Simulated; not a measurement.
# SrO: what the settings do to the optical spectrum

How far do the settings move the optical read-outs of SrO? The cell comes from an older database entry, whose edges can differ from later determinations, mostly by under a per cent.

Program: an electronic-structure code. Level of theory: DFT, PBE, plane-wave PAW, default files, scalar-relativistic, independent-particle optical response without local fields. Results are calculated unless marked as measured.

The database entry behind the starting cell differs from later determinations by our own check (about 0.5 % short), so it need not match the best structure at ambient conditions.

## (1) Set-up

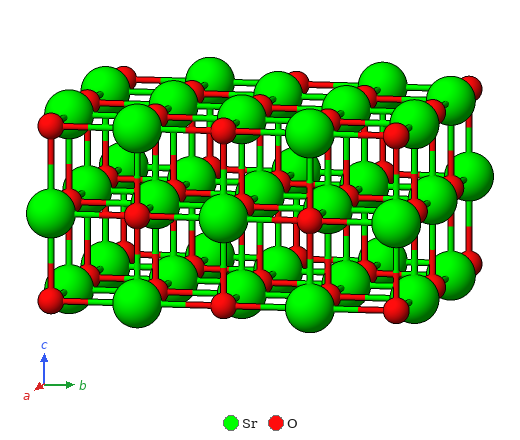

The cell as given, slightly off an axis (strontium green, oxygen red). 2×2×1 cells are drawn. This picture shows the conventional cell, with its axes. Some periodic images of atoms are drawn too.

Structure file:

```cif
data_structure
_symmetry_space_group_name_H-M 'P 1'
_symmetry_Int_Tables_number 1
_cell_length_a 3.6293
_cell_length_b 3.6293
_cell_length_c 3.6293
_cell_angle_alpha 60.000
_cell_angle_beta 60.000
_cell_angle_gamma 60.000
_cell_volume 33.80
loop_
_atom_site_label
_atom_site_type_symbol
_atom_site_fract_x
_atom_site_fract_y
_atom_site_fract_z
_atom_site_occupancy
Sr1 Sr 0.50000 0.50000 0.50000 1
O2 O 0.00000 0.00000 0.00000 1
```

## (2) Spectrum

With the density converged, the vertical transitions are summed over the zone.

Input file input.yaml:

```yaml
crystal:
  lattice:
    - [0.0, 2.5663, 2.5663]
    - [2.5663, 0.0, 2.5663]
    - [2.5663, 2.5663, 0.0]
  atoms:
    - { symbol: Sr, position: [0.5, 0.5, 0.5] }
    - { symbol: O, position: [0.0, 0.0, 0.0] }
kpoints:
  mp_grid: { grid: [8, 8, 8] }
scf:
  occupations: { method: fixed }
hamiltonian:
  xc: pbe
  pseudopotentials: { kind: paw }
output:
  optics:
    e_range: [0, 20]
    de: 0.05
    sigma: 0.1
    nscf_kmesh: { grid: [10, 10, 10] }
    bands: { spectra_wanted_up_to: 20 }
```

Run with:

```sh
$ dft run input.yaml --threads 4 --pin off --max-ram 8192MiB --backend cpu --events-out ev --progress --plain --runs-dir out
```

Numbers of over 12 decimals in the logs are rounded to 6 here.

Output:

```text
[...]
Crystal: 2 atoms, lattice volume = 33.803 Å³
Basis set: ecut = 420 eV, 645 PW (Γ)
Bands: 12, of which v1, the nominal top of the filled ones, is band 8 counted from 1 (7 counted from 0)
[...]
Space group: Fm-3m (ITA 225), of the structure as read, at distance tolerance 3.2e-5 Å
k-points: 29 of 512
[...]
preconditioner: auto → none  [insulator: Δε(μ)=3.301 eV  Ē_g=16.216 eV  n_scr=8 (ndim 8)  ℏωp=23.9 eV  f_vac=0.000  ε∞_Penn≈3.2]
[...]
SCF 1 converged in 9 iterations: F = -4114.616259 eV  dr2 = 6.47e-12
[...]
SCF converged after 9 iterations
Free energy (F): -4114.616259 eV
[...]
Fermi energy:    7.997521 eV
[...]
(head of the table of spectra)
# eps_inf(xx yy zz) = 3.946051 3.946051 3.946051
# eps_inf_bands = all
# eps_inf_summed_bands(xx yy zz) = 3.907503 3.907503 3.907503
# eps_inf_completed(xx yy zz) = 3.946051 3.946051 3.946051
# k_sum = mesh_cells
# eps2_relative_error = 0.0008
# eps_inf_relative_error = 0.0039
# f_sum_n_eff(xx yy zz) = 12.232305 12.232305 12.232305 of n_electrons = 16.000000
# f_sum_n_eff_momentum_only(xx yy zz) = 13.080159 13.080159 13.080159
# n_bands = 27
# n_bands_set_by = photon_energy
# valid_up_to_ev = 29.712807
# evaluated_top_ev = 68.450000
# all_electron_strengths = true
# band_completion = completed
# lanczos_steps = 6
# wanted_up_to_ev = 20.000000
# change_inside_cells = 0.0002 (estimated)
```

It took 3.1 s on 4 threads of Intel Xeon Platinum 8488C (Sapphire Rapids), shared host; peak memory 0.62 GiB.

Read-outs, printed or worked out from the files:

```
electronic dielectric constant ε∞, mean over x, y and z (by symmetry where fewer were run)                                                          : 3.946
absorption onset, first axis (α over 10⁴ cm⁻¹, or the direct gap if that lies higher)                                                               : 3.384 eV
main peak of Im epsilon, first axis                                                                                                                 : 9.348 eV
centre of weight of the strongest loss peak in the window                                                                                           : 12.25 eV
photocurrent from vertical transitions in a film 500 nm thick on a perfect mirror (two passes), AM1.5G, no front reflection, all carriers collected : 0.6207 mA/cm²
least direct gap on the mesh                                                                                                                        : 3.384 eV
bands summed                                                                                                                                        : 27
spectra valid up to                                                                                                                                 : 29.71 eV
program's estimate of the k-sum error in Im epsilon                                                                                                 : 0.08 %
electrons in the f-sum                                                                                                                              : 12.23
```

The Im ε, any direction has structure finer than the step of the table below, so its rows give means over 1 eV, whole bins alone (the curve runs from 0 to 20 eV). Peaks (eV: height): 7.5: 3.98, 9.3: 6.32, 13.4: 2.28, 19.1: 1.91.

Table of Im ε, any direction by photon energy; means over each step:

| photon energy (eV) | Im ε, any direction |
| --- | --- |
| 2 | 0 |
| 3 | 0.0594 |
| 4 | 1.29 |
| 5 | 2.17 |
| 6 | 2.73 |
| 7 | 3.30 |
| 8 | 3.65 |
| 9 | 4.09 |
| 10 | 3.99 |
| 11 | 2.47 |
| 12 | 1.18 |
| 13 | 0.932 |
| 14 | 1.45 |
| 15 | 0.791 |
| 16 | 0.381 |
| 17 | 0.901 |
| 18 | 1.34 |
| 19 | 1.82 |

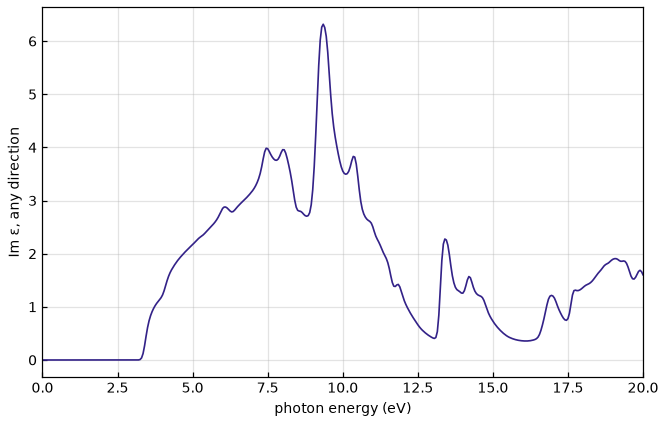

Im ε, any direction, plotted against photon energy.

## (3) Spin-orbit coupling

Does spin-orbit coupling matter here? It needs spinor wave functions, so it costs several times more.

This step: DFT, PBE, plane-wave PAW, default files, with spin-orbit coupling, independent-particle optical response without local fields.

Changes to input.yaml since step 2:

```diff
@@ -14,3 +14,6 @@
   xc: pbe
-  pseudopotentials: { kind: paw }
+  pseudopotentials: { kind: paw_fr }
+magnetization:
+  noncollinear: true
+  spin_orbit: true
 output:
```

Output:

```text
[...]
Crystal: 2 atoms, lattice volume = 33.803 Å³
Basis set: ecut = 420 eV, 645 PW (Γ)
Bands: 24, of which v1, the nominal top of the filled ones, is band 16 counted from 1 (15 counted from 0)
[...]
k-points: 29 of 512
[...]
SCF 1 converged in 10 iterations: F = -4115.229290 eV  dr2 = 2.31e-12
[...]
SCF converged after 10 iterations
Magnetization: |M| = 0.0000 μB,  M = (+0.0000, +0.0000, +0.0000) μB
[...]
Free energy (F): -4115.229290 eV
[...]
Fermi energy:    8.018096 eV
[...]
(head of the table of spectra)
# eps_inf(xx yy zz) = 3.945887 3.945887 3.945887
# eps_inf_bands = all
# eps_inf_summed_bands(xx yy zz) = 3.905884 3.905884 3.905884
# eps_inf_completed(xx yy zz) = 3.945887 3.945887 3.945887
# k_sum = mesh_cells
# eps2_relative_error = 0.0007
# eps_inf_relative_error = 0.0039
# f_sum_n_eff(xx yy zz) = 12.186205 12.186205 12.186205 of n_electrons = 16.000000
# f_sum_n_eff_momentum_only(xx yy zz) = 13.041490 13.041490 13.041490
# n_bands = 53
# n_bands_set_by = photon_energy
# valid_up_to_ev = 29.697715
# evaluated_top_ev = 68.400000
# all_electron_strengths = true
# band_completion = completed
# lanczos_steps = 6
# wanted_up_to_ev = 20.000000
# change_inside_cells = 0.0002 (estimated)
```

Run time: 17 s. Hardware: 4 threads; peak memory 1 GiB.

Read-outs, printed or worked out from the files:

* absorption onset, first axis (α over 10⁴ cm⁻¹, or the direct gap if that lies higher): 3.346 eV
* photocurrent from vertical transitions in a film 500 nm thick on a perfect mirror (two passes), AM1.5G, no front reflection, all carriers collected: 0.6729 mA/cm²
* least direct gap on the mesh: 3.345 eV
* bands summed: 53
* spectra valid up to: 29.70 eV
* program's estimate of the k-sum error in Im epsilon: 0.07 %
* electrons in the f-sum: 12.19

The Im ε has structure finer than the step of the table below, so its rows give means over 1 eV, whole bins alone (the curve runs from 0 to 20 eV). Peaks (eV: height): base run 7.5: 3.98, 9.3: 6.32, 13.4: 2.28, 19.1: 1.91; spin-orbit coupling 7.5: 3.99, 9.3: 6.30, 13.4: 2.23, 18.9: 1.90.

The runs together. Table of Im ε by photon energy; means over each step:

| photon energy (eV) | base run | spin-orbit coupling |
| --- | --- | --- |
| 2 | 0 | 0 |
| 3 | 0.0594 | 0.0621 |
| 4 | 1.29 | 1.29 |
| 5 | 2.17 | 2.17 |
| 6 | 2.73 | 2.73 |
| 7 | 3.30 | 3.30 |
| 8 | 3.65 | 3.65 |
| 9 | 4.09 | 4.08 |
| 10 | 3.99 | 3.99 |
| 11 | 2.47 | 2.47 |
| 12 | 1.18 | 1.18 |
| 13 | 0.932 | 0.929 |
| 14 | 1.45 | 1.45 |
| 15 | 0.791 | 0.792 |
| 16 | 0.381 | 0.383 |
| 17 | 0.901 | 0.974 |
| 18 | 1.34 | 1.37 |
| 19 | 1.82 | 1.79 |

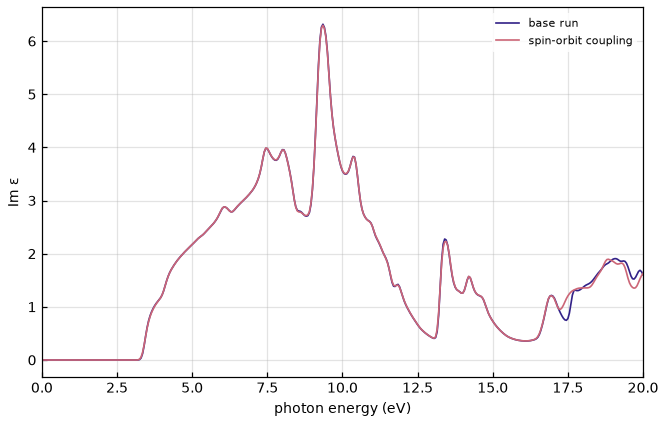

Im ε against photon energy.

ε∞ stays at 3.95, the least direct gap goes from 3.38 to 3.34 eV, the onset goes from 3.38 to 3.35 eV and the main peak stays at 9.35 eV, at 5.5 times the base run's time.

## (4) Summary of results

| Quantity | Value |
| --- | --- |
| electronic dielectric constant ε∞, mean over x, y and z (by symmetry where fewer were run) (independent particles) | 3.95 |
| absorption onset, first axis (α over 10⁴ cm⁻¹, or the direct gap if that lies higher) | 3.38 eV |
| main peak of Im epsilon, first axis | 9.35 eV |
| centre of weight of the strongest loss peak in the window, first axis | 12.2 eV |
| photocurrent from vertical transitions in a film 500 nm thick on a perfect mirror (two passes), AM1.5G, no front reflection, all carriers collected | 0.621 mA/cm² |

In words: ε∞ changes by under 1 % in “spin-orbit coupling”. Absorption passes 10⁴ cm⁻¹ from the direct gap on, 3.38 eV, in the ultraviolet, so the visible is passed. Excitons and phonon-assisted transitions are missing, and so are local fields; PBE gaps are as a rule too small, which pulls the onset down and ε∞ up. In the base run ε includes the program's bounded estimate of what the bands above those summed add.

[Logs are printed without paths, hosts, clocks, repeated set-up lines and the standing remarks that a program may print on its own settings, such as how far it seeks lower states.]

[Hosts, paths, dates, database ids (printed as entryN), source tags and the programs' standing remarks are cut or masked in the printed files.]
